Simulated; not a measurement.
**A Fermi-surface study of Li3Pt (Fm-3m)**

```
Li Pt
1.0
     0.00000    3.00741    3.00741
     3.00741    0.00000    3.00741
     3.00741    3.00741    0.00000
Li Pt
3 1
Direct
  0.25000 0.25000 0.25000
  0.75000 0.75000 0.75000
  0.50000 0.50000 0.50000
  0.00000 0.00000 0.00000
```

All numbers here come from an electronic-structure code, DFT LDA, scalar-relativistic, plane waves, PAW; levels and slopes on a dense k mesh at the converged density. No spin polarisation. The levels come from a k mesh of 34×34×34 points. Unrelaxed database geometry. The cell comes from a database of computed structures, not from a measurement.

Part 1: The sheets

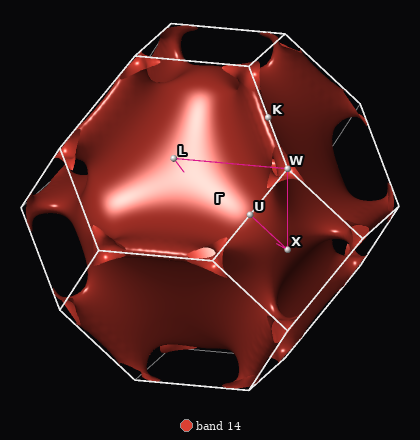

The figure shows the computed Fermi surface of this crystal. One band crosses. The brighter face of a sheet looks towards empty states.

> Summarise the topology of this Fermi surface.

One band crosses the Fermi level; this is a three-dimensional metal.

Band 14: a multiply connected open sheet, with filled and empty regions both running through the repeated zones in all directions (the band is filled at X and L and empty at Γ).

> How large are the density of states and the plasma frequency?

The density of states at the Fermi level is 1.2 states/eV per primitive cell. The intraband plasma frequency is 5.5 eV in all directions.

Part 2: Speeds

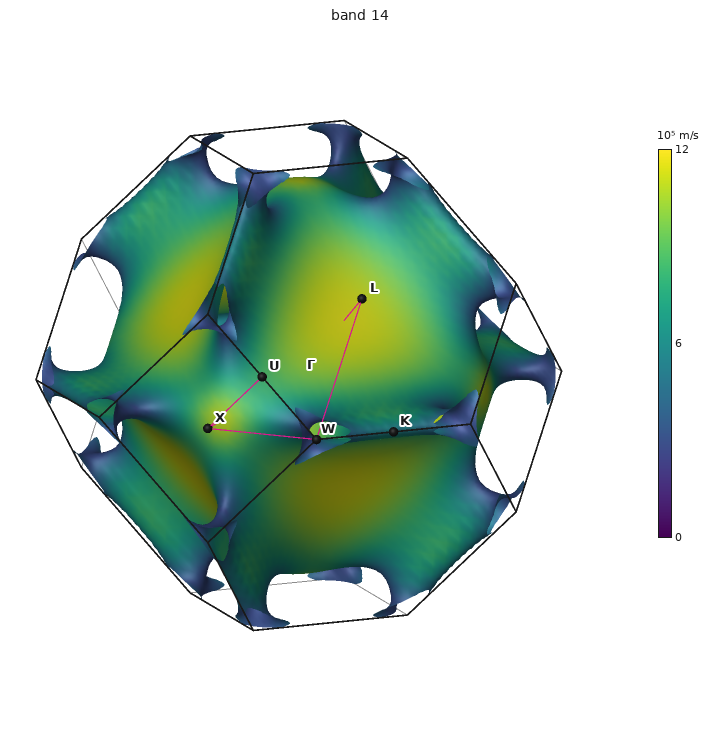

Fermi surface of this crystal, coloured by the Fermi speed.

> How fast are the electrons on each sheet?

Band 14: 3.1 to 11 × 10⁵ m/s over most of the sheet, 6.8 × 10⁵ m/s on average over states.

Part 3: Weight on the atoms

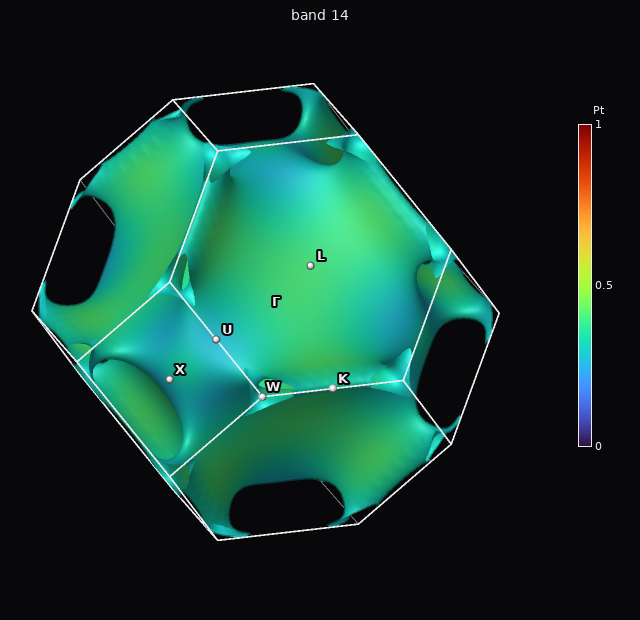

Fermi surface of this crystal, coloured by the weight of the states on Pt (Voronoi cells).

> How much Pt character do the sheets have, and what else?

Band 14: Li (66 %) and Pt (34 %).

Part 4: Cuts and bands

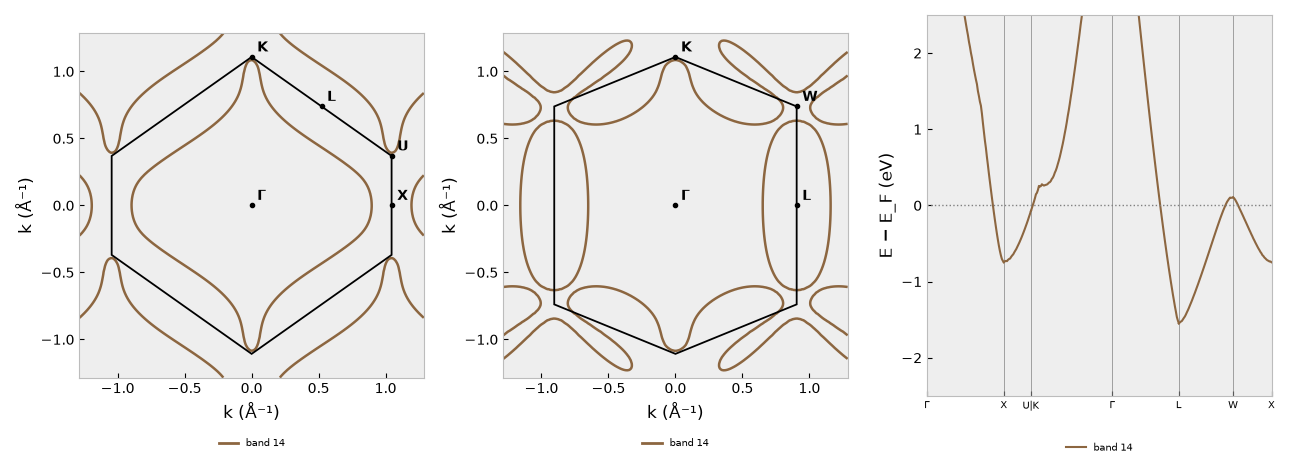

This crystal: cuts through the Fermi surface in the plane through Γ, X and L and the plane through Γ, L and W, and the bands that cross the Fermi level.

> Give each band's level at the labelled points, in eV from the Fermi level.

```json
{"band": "band 14", "Γ": "above", "X": "−0.75", "L": "−1.55"}
```

Negative values are filled states; "above" and "below" lie outside the plotted window.

Spin-orbit coupling is left out; with Pt it can split, shift or remove sheets. Necks and pockets thinner than about two mesh steps aren't resolved, so separate pockets may in truth be joined.

Cost: 35 s on 1 thread of Arm Neoverse V2 (shared host), peak memory 0.75 GiB.
